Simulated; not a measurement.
# Foreign atoms in SiC: formation energies and levels

Foreign atoms in SiC (P6₃mc): P on a C site (P_C); Te on a C site (Te_C); Se on a C site (Se_C); Br on a C site (Br_C); F on a C site (F_C); B on a C site (B_C). All were run with r²SCAN. Each line is the lowest formation energy of one defect, its slope the charge, its dots the transition levels. Chemical potentials are those of the pure elements.

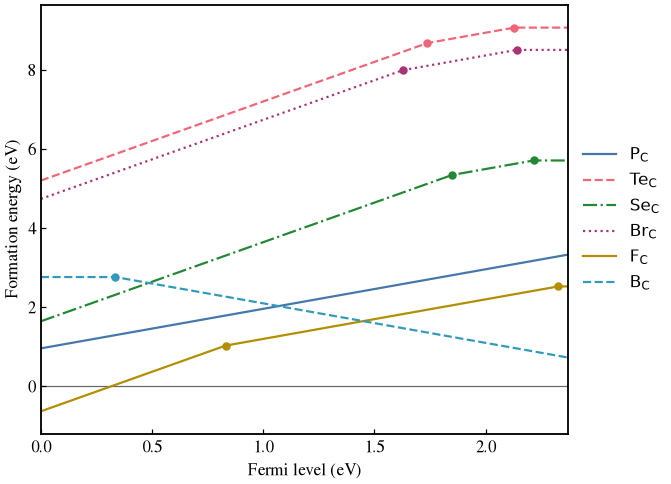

P_C is a donor for every position of the Fermi level in the gap. B_C is an acceptor with its level in the gap, 0.34 eV above the valence edge. F_C, Se_C, Br_C and Te_C are donors with their level in the gap; F_C has the shallowest, 0.04 eV below the conduction edge.

```
defect  charge states  transition levels above the valence edge (eV)
   P_C        +1 to 0                            none, +1 throughout
  Te_C        +2 to 0                 +2/+1 at 1.74 and +1/0 at 2.13
  Se_C        +2 to 0                 +2/+1 at 1.85 and +1/0 at 2.22
  Br_C        +2 to 0                 +2/+1 at 1.63 and +1/0 at 2.14
   F_C       +2 to −1                 +2/+1 at 0.83 and +1/0 at 2.33
   B_C        0 to −1                                   0/−1 at 0.34
```

Charged states carry finite-size corrections of up to 1.21 eV. Levels within about 0.2 eV of a band edge can't be told from shallow ones in a cell of 108 atoms. The gap is 2.37 eV in r²SCAN, as a rule still less than the measured one. Compounds of the foreign elements can set lower chemical potentials, which raises each defect's energy by an amount of its own and leaves its levels alone; so compare slopes and levels rather than heights.

Unless a measurement is named, the values are calculated.

Measured cost of this study's runs, whether or not they are used above, on shared hosts:

| run | level | formula | atoms | charge | k-mesh | cutoff | hardware | runs | wall time |
| --- | --- | --- | --- | --- | --- | --- | --- | --- | --- |
| relaxation of atoms | r2SCAN | Si54PC53 | 108 | -1 to +1 | 1×1×1 | 500 eV | 4 threads of Intel Xeon 6975P-C (Granite Rapids) | 2 | 80 to 96 s each |
| relaxation of atoms | r2SCAN, spin-polarised | Si54PC53 | 108 | -1 to 0 | 1×1×1 | 500 eV | 4 threads of Intel Xeon 6975P-C (Granite Rapids) | 2 | 2.8 to 2.9 min each |
| relaxation of atoms and bands | r2SCAN | SiC | 12 | 0 | 3×3×1 | 500 eV | 4 threads of Intel Xeon 6975P-C (Granite Rapids) | 1 | 24 s |
| SCF, from a saved state | r2SCAN | Si54PC53 | 108 | -1 to +1 | 2×2×2 | 500 eV | 4 threads of Intel Xeon 6975P-C (Granite Rapids) | 2 | 74 to 75 s each |
| SCF, from a saved state | r2SCAN, spin-polarised | Si54PC53 | 108 | 0 | 2×2×2 | 500 eV | 4 threads of Intel Xeon 6975P-C (Granite Rapids) | 3 | 2.7 to 2.9 min each |
| SCF and fields at the nuclei, from a saved state | r2SCAN, spin-polarised | Si54PC53 | 108 | -1 to 0 | 2×2×2 | 500 eV | 4 threads of Intel Xeon 6975P-C (Granite Rapids) | 2 | 2.8 to 2.9 min each |
| SCF and bands | r2SCAN | SiC | 12 | 0 | 6×6×2 | 500 eV | 4 threads of Intel Xeon 6975P-C (Granite Rapids) | 1 | 24 s |
| place-levels (post-processing) | r2SCAN | Si54PC53 | 108 | 0 | – | – | 4 threads of Intel Xeon 6975P-C (Granite Rapids) | 1 | 0.44 s |
| relaxation of atoms | r2SCAN, spin-polarised | Si54TeC53; Si54C53F | 108 | -1 to +2 | 1×1×1 | 500 eV | 4 threads of Arm Neoverse V1 | 6 | 13 to 38 min each |
| relaxation of atoms | r2SCAN | Si54TeC53; Si54C53F | 108 | -1 to +2 | 1×1×1 | 500 eV | 4 threads of Arm Neoverse V1 | 4 | 3.7 to 14 min each |
| relaxation of atoms and bands | r2SCAN | SiC | 12 | 0 | 3×3×1 | 500 eV | 4 threads of Arm Neoverse V1 | 2 | 65 to 77 s each |
| SCF and fields at the nuclei, from a saved state | r2SCAN, spin-polarised | Si54TeC53; Si54C53F | 108 | -1 to +2 | 2×2×2 | 500 eV | 4 threads of Arm Neoverse V1 | 6 | 9.2 to 12 min each |
| SCF, from a saved state | r2SCAN | Si54TeC53; Si54C53F | 108 | -1 to +2 | 2×2×2 | 500 eV | 4 threads of Arm Neoverse V1 | 7 | 2.8 to 4.3 min each |
| SCF and bands | r2SCAN | SiC | 12 | 0 | 6×6×2 | 500 eV | 4 threads of Arm Neoverse V1 | 2 | 66 to 77 s each |
| place-levels (post-processing) | r2SCAN | Si54TeC53; Si54C53F | 108 | 0 | – | – | 4 threads of Arm Neoverse V1 | 2 | 0.74 to 0.86 s each |
| relaxation of atoms | r2SCAN, spin-polarised | Si54C53Se; Si54BC53 | 108 | -1 to +1 | 1×1×1 | 500 eV | 4 threads of Intel Xeon Platinum 8259CL at 2.50GHz (Skylake/Cascade Lake) | 5 | 9.2 to 21 min each |
| relaxation of atoms | r2SCAN | Si54C53Se; Si54BC53 | 108 | -1 to +2 | 1×1×1 | 500 eV | 4 threads of Intel Xeon Platinum 8259CL at 2.50GHz (Skylake/Cascade Lake) | 4 | 3.2 to 10 min each |
| relaxation of atoms and bands | r2SCAN | SiC | 12 | 0 | 3×3×1 | 500 eV | 4 threads of Intel Xeon Platinum 8259CL at 2.50GHz (Skylake/Cascade Lake) | 2 | 65 to 80 s each |
| SCF and fields at the nuclei, from a saved state | r2SCAN, spin-polarised | Si54C53Se; Si54BC53 | 108 | -1 to +1 | 2×2×2 | 500 eV | 4 threads of Intel Xeon Platinum 8259CL at 2.50GHz (Skylake/Cascade Lake) | 5 | 9.4 to 13 min each |
| SCF, from a saved state | r2SCAN | Si54C53Se; Si54BC53 | 108 | -1 to +2 | 2×2×2 | 500 eV | 4 threads of Intel Xeon Platinum 8259CL at 2.50GHz (Skylake/Cascade Lake) | 7 | 3.5 to 4.1 min each |
| SCF and bands | r2SCAN | SiC | 12 | 0 | 6×6×2 | 500 eV | 4 threads of Intel Xeon Platinum 8259CL at 2.50GHz (Skylake/Cascade Lake) | 2 | 65 to 74 s each |
| place-levels (post-processing) | r2SCAN | Si54C53Se; Si54BC53 | 108 | 0 | – | – | 4 threads of Intel Xeon Platinum 8259CL at 2.50GHz (Skylake/Cascade Lake) | 2 | 1 to 1.1 s each |
| relaxation of atoms | r2SCAN | Si54C53Br | 108 | -1 to +1 | 1×1×1 | 500 eV | 8 threads of Arm Neoverse V1 | 2 | 2.8 to 4.1 min each |
| relaxation of atoms | r2SCAN, spin-polarised | Si54C53Br | 108 | -1 to +2 | 1×1×1 | 500 eV | 8 threads of Arm Neoverse V1 | 4 | 7.2 to 14 min each |
| relaxation of atoms and bands | r2SCAN | SiC | 12 | 0 | 3×3×1 | 500 eV | 8 threads of Arm Neoverse V1 | 1 | 39 s |
| SCF, from a saved state | r2SCAN | Si54C53Br | 108 | -1 to +1 | 2×2×2 | 500 eV | 8 threads of Arm Neoverse V1 | 2 | 2 to 2.4 min each |
| SCF, from a saved state | r2SCAN, spin-polarised | Si54C53Br | 108 | 0 | 2×2×2 | 500 eV | 8 threads of Arm Neoverse V1 | 5 | 4.8 to 6.2 min each |
| SCF and fields at the nuclei, from a saved state | r2SCAN, spin-polarised | Si54C53Br | 108 | -1 to +2 | 2×2×2 | 500 eV | 8 threads of Arm Neoverse V1 | 4 | 4.7 to 5.7 min each |
| SCF and bands | r2SCAN | SiC | 12 | 0 | 6×6×2 | 500 eV | 8 threads of Arm Neoverse V1 | 1 | 37 s |
| place-levels (post-processing) | r2SCAN | Si54C53Br | 108 | 0 | – | – | 8 threads of Arm Neoverse V1 | 1 | 1 s |
| SCF, from a saved state | r2SCAN, spin-polarised | Si54C53F | 108 | 0 | 2×2×2 | 500 eV | 4 threads of Arm Neoverse V1 | 4 | 10 to 11 min each |
| SCF, from a saved state | r2SCAN, spin-polarised | Si54BC53 | 108 | 0 | 2×2×2 | 500 eV | 4 threads of Intel Xeon Platinum 8259CL at 2.50GHz (Skylake/Cascade Lake) | 3 | 8.5 to 14 min each |

Each time is that of one step. Some steps read the files of earlier runs, which need not all be listed here.
